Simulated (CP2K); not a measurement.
# CSeO (carbonyl selenide): PBE/def2-TZVP

Aim: the vertical ionisation energy of CSeO (carbonyl selenide) at PBE/def2-TZVP, from 2 runs. 

The calculation is run with CP2K 2026.2.

3 further runs of the same task are left out: 2 that didn't finish, 1 set aside as unsound or not needed.

**Measured values to compare with.**

From NIST CCCBDB, for the gas: dipole moment 0.75 D.

How close the calculation comes is told below.

### 1 Starting point

The species is CSeO (3 atoms), meant as a singlet with charge 0. As SMILES, `O=C=[Se]`. The shape is that of a PBE0-D4/def2-TZVP optimisation.

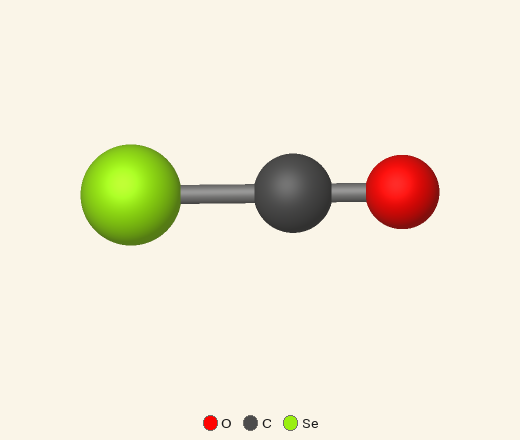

The structure, seen from a chosen angle (oxygen red, carbon dark grey, selenium green).

### 2 The energy at PBE/def2-TZVP

run.inp

```
&global
  project run
  run_type ENERGY
  print_level MEDIUM
&end global
&force_eval
  method QS
  &dft
    basis_set_file_name ./def2_tzvp.basis
    potential_file_name POTENTIAL
    charge 0
    multiplicity 1
    # Quickstep
    &qs
      method GAPW
      eps_default 1.0E-10
    &end qs
    &mgrid
      cutoff 280
      rel_cutoff 50
      ngrids 4
    &end mgrid
    &poisson
      periodic NONE
      poisson_solver MULTIPOLE
    &end poisson
    &scf
      scf_guess ATOMIC
      eps_scf 1.0E-07
      max_scf 100
      added_mos 3
      &diagonalization
        algorithm STANDARD
      &end diagonalization
      &mixing
        method DIRECT_P_MIXING
        alpha 0.4
      &end mixing
    &end scf
    # exchange and correlation
    &xc
      &xc_functional
        &gga_x_pbe
        &end gga_x_pbe
        &gga_c_pbe
        &end gga_c_pbe
      &end xc_functional
    &end xc
    # extra output
    &print
      &moments
        periodic F
        reference COM
        max_moment 1
      &end moments
      &mo ON
        energies T
        occupation_numbers T
        ndigits 6
        &each
          qs_scf 0
        &end each
        add_last NUMERIC
      &end mo
      &lowdin ON
      &end lowdin
      &hirshfeld OFF
      &end hirshfeld
    &end print
  &end dft
  &subsys
    &cell
      abc [angstrom] 8.8 9.1 7.7
      periodic NONE
    &end cell
    &coord
      O      3.522975     5.614155     3.479365
      C      4.228815     4.757715     3.777655
      Se     5.277025     3.485845     4.220635
    &end coord
    &kind O
      basis_set def2-TZVP
      potential ALL
      lebedev_grid 194
      radial_grid 100
    &end kind
    &kind C
      basis_set def2-TZVP
      potential ALL
      lebedev_grid 194
      radial_grid 100
    &end kind
    &kind Se
      basis_set def2-TZVP
      potential ALL
      lebedev_grid 194
      radial_grid 100
    &end kind
  &end subsys
&end force_eval
```

Run with:

```bash
$ OMP_NUM_THREADS=1 cp2k.psmp run.inp > run.out
```

What it wrote, cut to the lines that bear on the results:

```text
CP2K| version string:                                       CP2K version 2026.2
[...]
 GLOBAL| Method name                                                        CP2K
[...]
 GLOBAL| Run type                                                         ENERGY
[...]
 DFT| Spin restricted Kohn-Sham (RKS) calculation                            RKS
 DFT| Multiplicity                                                             1
[...]
 DFT| Charge                                                                   0
[...]
 FUNCTIONAL| GGA_X_PBE:
[...]
 FUNCTIONAL| GGA_C_PBE:
[...]
 QS| Method:                                                                GAPW
[...]
 QS| Density cutoff [a.u.]:                                                140.0
[...]
 QS| Relative density cutoff [a.u.]:                                        25.0
[...]
                             - Atoms:                                          3
[...]
                             - Spherical basis functions:                    110
[...]
 Number of electrons:                                                         48
[...]
     1 P_Mix/Diag. 0.40E+00    0.9     0.25548050     -2514.9576959468 -2.51E+03
[...]
    18 DIIS/Diag.  0.13E-06    0.9     0.00000005     -2514.4691248585 -3.18E-12
  *** SCF run converged in    18 steps ***
[...]
  Overlap energy of the core charge distribution:               0.00001983783885
  Self energy of the core charge distribution:               -741.43772820104357
  Core Hamiltonian energy:                                  -1955.87284675124374
  Hartree energy:                                              83.65888292537501
  Exchange-correlation energy:                                -18.26932960538059
[...]
                     Mulliken Population Analysis
 #  Atom  Element  Kind  Atomic population                           Net charge
       1     O        1          8.067160                             -0.067160
       2     C        2          5.902403                              0.097597
       3     Se       3         34.030438                             -0.030438
 # Total charge                             48.000000                 -0.000000
[...]
  Dipole moment [Debye]
    X=  0.4295490E+00 Y= -0.5240178E+00 Z=  0.1808414E+00  Total=      0.7012921
 ENERGY| Total FORCE_EVAL ( QS ) energy [hartree]          -2514.469124858477699
[...]
```

It took 18 s on 1 thread of Arm Neoverse V1, shared host; peak memory 0.45 GiB.

### 3 The doublet cation

run.inp

```
&global
    project run
    run_type ENERGY
    print_level MEDIUM
&end global

&force_eval
    method Quickstep
    &dft
        basis_set_file_name ./def2_tzvp.basis
        potential_file_name POTENTIAL
        charge 1
        multiplicity 2
        uks T
        # Quickstep
        &qs
            method GAPW
            eps_default 1.0E-10
        &end qs
        # real-space grids
        &mgrid
            cutoff 280
            rel_cutoff 50
            ngrids 4
        &end mgrid
        &poisson
            periodic NONE
            poisson_solver MULTIPOLE
        &end poisson
        # self-consistent field
        &scf
            scf_guess ATOMIC
            eps_scf 1.0E-06
            max_scf 40
            &ot
                minimizer DIIS
                preconditioner FULL_ALL
            &end ot
            &outer_scf
                eps_scf 1.0E-06
                max_scf 10
            &end outer_scf
        &end scf
        &xc
            &xc_functional
                &gga_x_pbe
                &end gga_x_pbe
                &gga_c_pbe
                &end gga_c_pbe
            &end xc_functional
        &end xc
        # extra output
        &print
            &moments
                periodic F
                reference COM
                max_moment 1
            &end moments
            &mo_cubes
                nlumo 3
                nhomo -1
                write_cube F
            &end mo_cubes
            &lowdin ON
            &end lowdin
            &hirshfeld OFF
            &end hirshfeld
        &end print
    &end dft
    &subsys
        &cell
            abc 8.8 9.1 7.7
            periodic NONE
        &end cell
        &coord
            O      3.522975     5.614155     3.479365
            C      4.228815     4.757715     3.777655
            Se     5.277025     3.485845     4.220635
        &end coord
        &kind O
            basis_set def2-TZVP
            potential ALL
            lebedev_grid 194
            radial_grid 100
        &end kind
        &kind C
            basis_set def2-TZVP
            potential ALL
            lebedev_grid 194
            radial_grid 100
        &end kind
        &kind Se
            basis_set def2-TZVP
            potential ALL
            lebedev_grid 194
            radial_grid 100
        &end kind
    &end subsys
&end force_eval
```

Run with:

```bash
$ OMP_NUM_THREADS=1 cp2k.psmp -i run.inp -o run.out
```

What it wrote, cut to the lines that bear on the results:

```text
CP2K| version string:                                       CP2K version 2026.2
[...]
 GLOBAL| Method name                                                        CP2K
[...]
 GLOBAL| Run type                                                         ENERGY
[...]
 DFT| Spin unrestricted (spin-polarized) Kohn-Sham calculation               UKS
 DFT| Multiplicity                                                             2
[...]
 DFT| Charge                                                                   1
[...]
 FUNCTIONAL| GGA_X_PBE:
[...]
 FUNCTIONAL| GGA_C_PBE:
[...]
 QS| Method:                                                                GAPW
[...]
 QS| Density cutoff [a.u.]:                                                140.0
[...]
 QS| Relative density cutoff [a.u.]:                                        25.0
[...]
                             - Atoms:                                          3
[...]
                             - Spherical basis functions:                    110
[...]
 Number of electrons:                                                         24
[...]
     1 OT DIIS     0.15E+00    1.7     0.47267917     -2285.7272374303 -2.29E+03
[...]
    16 OT DIIS     0.15E+00    1.8     0.00000083     -2514.0846839799 -4.22E-09
  *** SCF run converged in    16 steps ***
[...]
  Overlap energy of the core charge distribution:               0.00001983783885
  Self energy of the core charge distribution:               -741.43772820104357
  Core Hamiltonian energy:                                  -1956.18769150851631
  Hartree energy:                                              84.06673040983681
  Exchange-correlation energy:                                -17.99465155699934
[...]
                     Mulliken Population Analysis
 #  Atom  Element  Kind  Atomic population (alpha,beta) Net charge  Spin moment
       1     O        1         4.016474     3.836751     0.146775     0.179723
       2     C        2         2.875319     2.910039     0.214642    -0.034720
       3     Se       3        17.108206    16.253210     0.638584     0.854997
 # Total charge and spin       24.000000    23.000000     1.000000     1.000000
[...]
  Dipole moment [Debye]
    X=  0.5069855E-03 Y= -0.1857833E-02 Z= -0.7550984E-03  Total=      0.0020685
[...]
 HOMO - LUMO gap [eV] :    0.225558
 ENERGY| Total FORCE_EVAL ( QS ) energy [hartree]          -2514.084683979863712
[...]
```

Run time: 1.7 min. Hardware: 1 thread of Arm Neoverse V1, shared host; peak memory 0.54 GiB.

### 4 Outcome

Level: PBE/def2-TZVP.

```
                                          quantity           value
                        singlet CSeO: total energy  -2514.46912 Eh
                       singlet CSeO: dipole moment          0.70 D
                         singlet CSeO: HOMO energy        -6.87 eV
                         singlet CSeO: LUMO energy        -1.87 eV
                       singlet CSeO: HOMO–LUMO gap         5.00 eV
                      doublet cation: total energy  -2514.08468 Eh
doublet cation: HOMO energy (highest over α and β)       -14.27 eV
 doublet cation: LUMO energy (lowest over α and β)       -14.05 eV
                              doublet cation: ⟨S²⟩           0.754
vertical ionisation energy (to the doublet cation)       10.461 eV
```

Removing an electron at fixed nuclei costs 10.46 eV (241 kcal/mol). The negative HOMO energy of the first species, 6.87 eV, lies 3.59 eV below that difference. At PBE/def2-TZVP: Experiment gives 0.75 D for the dipole moment (NIST CCCBDB), so the computed value is 0.05 D (6 %) too low.
